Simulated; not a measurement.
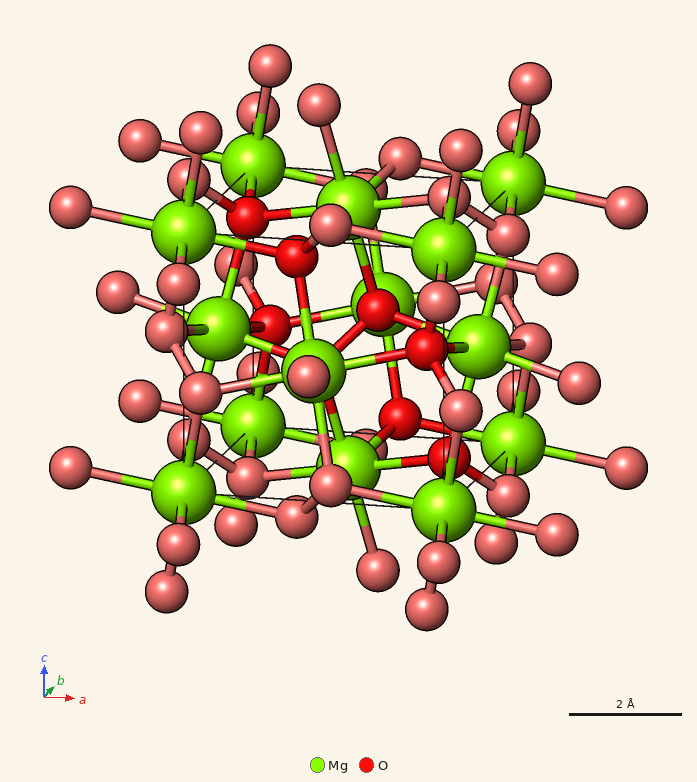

**Figure 1.** The structure as given in the input (ball-and-stick view of the cell of the calculation, seen slightly off an axis; neighbours outside the cell are drawn fainter). Near neighbours in the crystal (not all of them lie inside the picture): Mg has 6 O at 2.07 Å; O has 3 Mg at 2.07 Å and 1 O at 1.50 Å.

**Single-point calculation of MgO₂**

- system: MgO₂ (Pa-3, 12 atoms in the cell)
- method: DFT PBE, scalar-relativistic, plane waves, PAW; levels and slopes on a dense k mesh at the converged density, no spin polarisation

The structure derives from a Materials Project entry. Figures and captions count atoms from 1; the log counts them from 0 in places.

What the program printed
```
Engine: dft, aarch64-unknown-linux-gnu
Pseudopotentials: kind: paw
Pseudopotential: Mg, paw, valence charge 10, recommended cutoff 420 eV (normal), Mg.paw
Pseudopotential: O, paw, valence charge 6, recommended cutoff 420 eV (normal), O.paw
Functional definition: PBE
  parameter kappa = 0.804
  parameter beta = 0.06672455060314922
  exchange = pbe_x(kappa = kappa, mu = beta*pi^2/3)
  correlation = pbe_c(beta = beta)
Crystal: 12 atoms, lattice volume = 112.582 Å³
Basis set: ecut = 420 eV, 2205 PW (Γ), exchange–correlation on 72×72×72 points (8 copies of the dense FFT grid, shifted against one another)
Bands: 56, of which v1, the nominal top of the filled ones, is band 44 counted from 1 (43 counted from 0)
Symmetry: 24 space group operations
Space group: Pa-3 (ITA 205), of the structure as read, at distance tolerance 4.8e-5 Å
k-points: 45 of 512
Non-local potential: Mg, projectors of the file, l = 0: 3, l = 1: 2, l = 2: 1
Non-local potential: O, projectors of the file, l = 0: 2, l = 1: 2, l = 2: 1
PAW form: soft (Blöchl's): semilocal exchange-correlation on the pseudo side does not see the compensation charge
PAW one-centre angular grid: Mg, 110 points (default); XC on 64 Gauss nodes
PAW one-centre angular grid: O, 110 points (default); XC on 64 Gauss nodes
Initial density: superposition of atomic densities (neutral atoms: chi_scale 0, normalization atom), corrected by the library's trained network
Initial wavefunctions: pseudopotential atomic-orbital guess
Functional: x = pbe(κ = 0.804, μ = 0.2195149727645171), c = pbe(β = 0.06672455060314922)
SCF iter   1: F=—  HF=-12235.000483 eV  |F-HF|=—  |Δ(HF+E_count)|=         —  Δρ=5.30e-3  dr2=1.92e-2  ethr=1.77e-3  ⟨swp⟩=6.0  Hψ=10327  notcnv=0  defer=14
preconditioner: auto → Resta (q_TF=auto, 2.619 Å⁻¹)  ε∞=3.7  [insulator: Δε(μ)=3.960 eV  Ē_g=15.898 eV  σ=0.050 eV  W_gap=1.00  n_scr=32 (ndim 8)  ℏωp=26.2 eV  f_vac=0.000  D(μ)=0.00/eV (n_scr^D=0)  ε∞_Penn≈3.7]
SCF iter   2: F=—  HF=-12235.000276 eV  |F-HF|=—  |Δ(HF+E_count)|=   2.07e-4  Δρ=2.30e-3  dr2=3.51e-3  ethr=2.18e-5  ⟨swp⟩=2.4  Hψ=3679  notcnv=0  defer=157
SCF iter   3: F=—  HF=-12235.001983 eV  |F-HF|=—  |Δ(HF+E_count)|=   1.71e-3  Δρ=5.52e-4  dr2=1.98e-4  ethr=3.99e-6  ⟨swp⟩=2.0  Hψ=3254  notcnv=0  defer=157
SCF iter   4: F=—  HF=-12235.002199 eV  |F-HF|=—  |Δ(HF+E_count)|=   2.16e-4  Δρ=7.54e-5  dr2=4.42e-6  ethr=2.25e-7  ⟨swp⟩=2.0  Hψ=3269  notcnv=0  defer=157
SCF iter   5: F=—  HF=-12235.002109 eV  |F-HF|=—  |Δ(HF+E_count)|=   9.04e-5  Δρ=2.35e-5  dr2=3.70e-7  ethr=5.02e-9  ⟨swp⟩=2.0  Hψ=4145  notcnv=0  defer=157
SCF iter   6: F=—  HF=-12235.002110 eV  |F-HF|=—  |Δ(HF+E_count)|=   7.63e-7  Δρ=4.42e-6  dr2=1.49e-8  ethr=4.20e-10  ⟨swp⟩=2.0  Hψ=3392  notcnv=0  defer=157
SCF iter   7: F=—  HF=-12235.002110 eV  |F-HF|=—  |Δ(HF+E_count)|=   1.31e-8  Δρ=8.58e-7  dr2=5.67e-10  ethr=1.70e-11  ⟨swp⟩=2.0  Hψ=3318  notcnv=0  defer=157
SCF iter   8: F=-12235.002110 eV  HF=-12235.002110 eV  |F-HF|=5.46e-12  |Δ(HF+E_count)|=  4.69e-10  Δρ=1.19e-7  dr2=9.94e-12  ethr=1.00e-12  ⟨swp⟩=10.8  Hψ=14894  notcnv=0
SCF 1 converged in 8 iterations: F = -12235.002110 eV  dr2 = 9.94e-12
  greatest PAW one-centre occupation: 1.000 electrons in one spin orbital (limit 2), on the Mg atom at site 3 (counted from 0), in its partial waves of l = 0
NSCF: frozen V_eff on 584 k-points
SCF converged after 8 iterations
Free energy (F): -12235.002110 eV
Harris-Foulkes:  -12235.002110 eV  (|F-HF|=5.46e-12)
Internal energy: -12235.002110 eV  (E = F + TS)
E sigma→0 (E₀):  -12235.002110 eV
Fermi energy:    9.047641 eV
--- Per-component energies (eV) ---
  E_band       = -1312.159921
  E_kinetic    = 1712.816598
  E_local      = -8020.089644  (includes V_loc(G=0)·N_el)
  E_nonlocal   = 766.573226
  E_hartree    = 2763.363790
  E_xc         = -710.229645
  E_vxc        = -908.101300  (∫ρ·V_xc dr)
  E_paw        = -2429.901431  (= ΣΔE_a)
  E_vpaw       = -390.106309  (= ΣTr[D̂ρ^β])
  E_aug_tail   = 0.019777  (compensation charges beyond the density's cutoff)
  E_ewald      = -6317.554781
  E_smearing   = -0.000000  (= −TS)
  E_closure    = -0.000000  (closes the sum)
  Σ components = -12235.002110   (vs F -12235.002110, Δ=0.00e0)
--- Forces (eV/Å), atoms counted from 1 ---
  atom   1  Mg     0.00000000    -0.00000000     0.00000000
  atom   2  Mg     0.00000000    -0.00000000    -0.00000000
  atom   3  Mg     0.00000000    -0.00000000    -0.00000000
  atom   4  Mg     0.00000000    -0.00000000     0.00000000
  atom   5  O      0.04696296    -0.04696296     0.04696296
  atom   6  O     -0.04696296     0.04696296     0.04696296
  atom   7  O      0.04696296     0.04696296    -0.04696296
  atom   8  O     -0.04696296    -0.04696296    -0.04696296
  atom   9  O      0.04696296     0.04696296     0.04696296
  atom  10  O     -0.04696296    -0.04696296     0.04696296
  atom  11  O      0.04696296    -0.04696296    -0.04696296
  atom  12  O     -0.04696296     0.04696296    -0.04696296
  max |Σ_I F_I| component: 6.25e-17 eV/Å
--- Stress (GPa, compression-positive) ---
        5.577918       0.000000       0.000000
        0.000000       5.577918       0.000000
        0.000000       0.000000       5.577918
  P = ⅓ Tr σ = 5.5779 GPa (55.779 kbar)
--- Band table (eV; the first three rows and the last of 45) ---
  k-point 0: bands = ["-65.6255", "-65.6238", "-65.6238", "-65.6238", "-32.3982", "-32.3982", "-32.3982", "-32.3903", "-32.3856", "-32.3856", "-32.3856", "-32.3834", "-32.3834", "-32.3771", "-32.3771", "-32.3771", "-14.0465", "-13.2400", "-13.2400", "-13.2400", "-7.6678", "-7.6678", "-7.6678", "-7.2463", "1.1956", "1.5614", "1.5614", "1.5614", "1.9340", "1.9340", "1.9340", "2.8394", "2.8394", "3.8430", "3.8430", "3.8430", "5.1299", "5.1299", "5.1299", "6.5760", "6.5760", "6.5760", "7.0642", "7.0642", "11.6605", "11.6705", "11.6705", "11.6705", "13.6507", "18.0780", "18.0780", "18.0780", "18.8744", "18.8744", "18.8744", "19.6846"]
  k-point 1: bands = ["-65.6254", "-65.6238", "-65.6238", "-65.6238", "-32.3978", "-32.3977", "-32.3975", "-32.3902", "-32.3860", "-32.3857", "-32.3852", "-32.3838", "-32.3833", "-32.3780", "-32.3775", "-32.3775", "-14.0162", "-13.2709", "-13.2363", "-13.2363", "-7.6680", "-7.6670", "-7.6575", "-7.2687", "1.1111", "1.3069", "1.4682", "1.5253", "2.0234", "2.0361", "2.2379", "2.7550", "2.8874", "3.7261", "3.7575", "3.8460", "5.2166", "5.2633", "5.2852", "6.5627", "6.5723", "6.6213", "7.0145", "7.0601", "11.5157", "11.6062", "11.6461", "11.6479", "13.9064", "17.9447", "18.0494", "18.1087", "18.7412", "18.7593", "18.9089", "19.6663"]
  k-point 2: bands = ["-65.6253", "-65.6240", "-65.6238", "-65.6238", "-32.3964", "-32.3964", "-32.3955", "-32.3901", "-32.3874", "-32.3859", "-32.3849", "-32.3844", "-32.3829", "-32.3805", "-32.3784", "-32.3783", "-13.9298", "-13.3588", "-13.2273", "-13.2272", "-7.6679", "-7.6653", "-7.6258", "-7.3295", "0.9436", "1.0105", "1.3347", "1.4379", "2.1946", "2.2288", "2.5847", "2.6649", "2.9947", "3.5024", "3.5450", "3.8298", "5.4590", "5.5737", "5.6152", "6.5210", "6.5439", "6.7285", "6.8551", "7.0442", "11.2504", "11.4418", "11.5900", "11.6120", "14.4890", "17.4194", "17.9504", "18.1187", "18.5410", "18.8731", "19.0790", "19.6101"]
  k-point 44: bands = ["-65.6242", "-65.6242", "-65.6242", "-65.6242", "-32.4018", "-32.4018", "-32.4018", "-32.4018", "-32.3808", "-32.3808", "-32.3808", "-32.3808", "-32.3790", "-32.3790", "-32.3790", "-32.3790", "-13.3754", "-13.3754", "-13.3754", "-13.3754", "-7.7177", "-7.7177", "-7.7177", "-7.7177", "1.5626", "1.5626", "1.5626", "1.5626", "1.6841", "1.6841", "1.6841", "1.6841", "3.7736", "3.7736", "3.7736", "3.7736", "6.3384", "6.3384", "6.3384", "6.3384", "6.5096", "6.5096", "6.5096", "6.5096", "11.6006", "11.6006", "11.6006", "11.6006", "16.6218", "16.6218", "16.6218", "16.6218", "18.4858", "18.4858", "18.4858", "18.4858"]
--- Fermi surface from the table of eigenstates not read: on its mesh, or on one of the eight of every second point, the electrons fill whole bands (an insulator's do; a metal wants a denser output.eigenstates.nscf_kmesh) ---
```

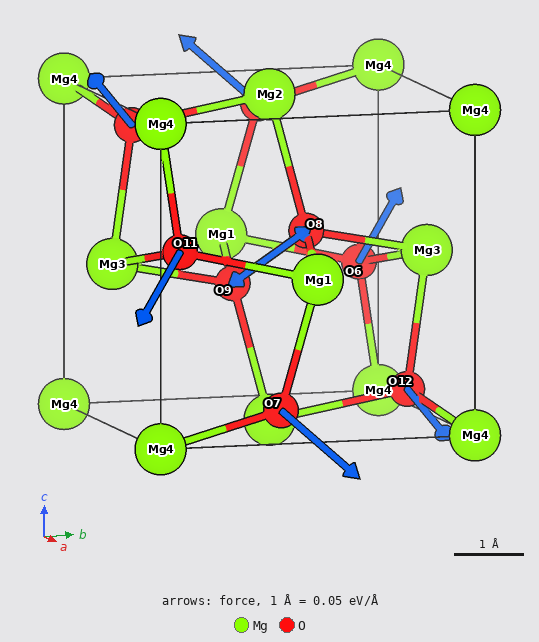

**Figure 2.** Forces on the atoms as blue arrows (ball-and-stick view of the cell of the calculation, seen slightly off an axis; atoms are numbered from 1 in the order of the input). The largest act on all 8 O atoms (0.08 eV/Å). The geometry is not a stationary point of this energy.

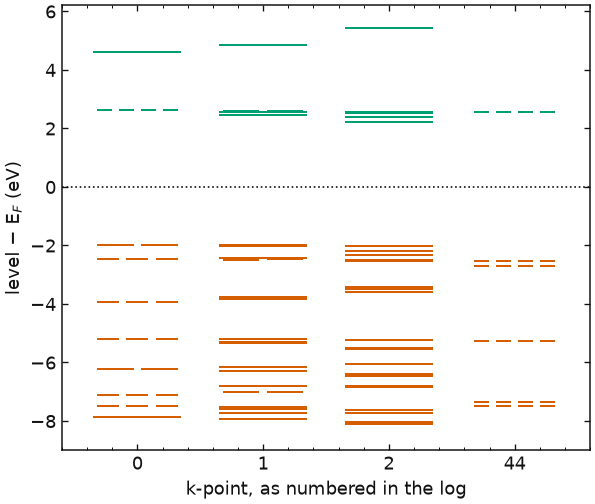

**Figure 3.** Kohn–Sham levels near the Fermi level (dotted) at the few k-points that the log prints; levels within 0.02 eV of each other stand side by side. Among these points the highest filled and lowest empty levels are 4.19 eV apart; the gap on the full mesh, 3.97 eV, has an edge at a point that isn't printed.

This output came from the following input.

The input
```yaml
crystal:
  lattice:
    - [4.82861247, 0.0, 0.0]
    - [0.0, 4.82861247, 0.0]
    - [0.0, 0.0, 4.82861247]
  atoms:
    - { symbol: Mg, position: [0.0, 0.5, 0.5] }
    - { symbol: Mg, position: [0.5, 0.5, 0.0] }
    - { symbol: Mg, position: [0.5, 0.0, 0.5] }
    - { symbol: Mg, position: [0.0, 0.0, 0.0] }
    - { symbol: O, position: [0.41057556, 0.08942444, 0.91057556] }
    - { symbol: O, position: [0.08942444, 0.91057556, 0.41057556] }
    - { symbol: O, position: [0.91057556, 0.41057556, 0.08942444] }
    - { symbol: O, position: [0.58942444, 0.58942444, 0.58942444] }
    - { symbol: O, position: [0.41057556, 0.41057556, 0.41057556] }
    - { symbol: O, position: [0.08942444, 0.58942444, 0.91057556] }
    - { symbol: O, position: [0.91057556, 0.08942444, 0.58942444] }
    - { symbol: O, position: [0.58942444, 0.91057556, 0.08942444] }
basis:
  ecutwfc: 420
kpoints:
  mp_grid: { grid: [8, 8, 8] }
hamiltonian:
  xc: pbe
  pseudopotentials: { kind: paw }
scf:
  occupations: { method: gaussian, width: 0.05 }
output:
  forces: true
  eigenvalues: true
  eigenstates:
    nscf_kmesh: { grid: [22, 22, 22] }
    top_band: c6
    de_dk: true
    localisation: true
  stress: true
checkpoint:
  write: ck
  compress: false
  write_wavefunctions: false
  write_every: 100000
```

Launched with:
```bash
dft run input.yaml --threads 4 --pin off --max-ram 9216MiB --backend cpu --events-out ev --progress --plain --runs-dir out
```

Key numbers

```tsv
quantity	value
outcome	converged
space group (tolerance 0.01 Å)	Pa-3 (205)
electrons treated	88
free energy	−12235.0021 eV
Fermi energy	9.048 eV
gap on the k-point mesh	3.97 eV
pressure	5.58 GPa
largest force (length of the vector)	0.081 eV/Å
hardware	4 threads of Arm Neoverse N1, 98 GiB of memory available, shared host
wall time	1.7 min (CPU time 6.3 min)
peak memory	1.5 GiB
```

Notes

The cell is under a pressure of 5.6 GPa at this level, so it is not at its equilibrium volume.
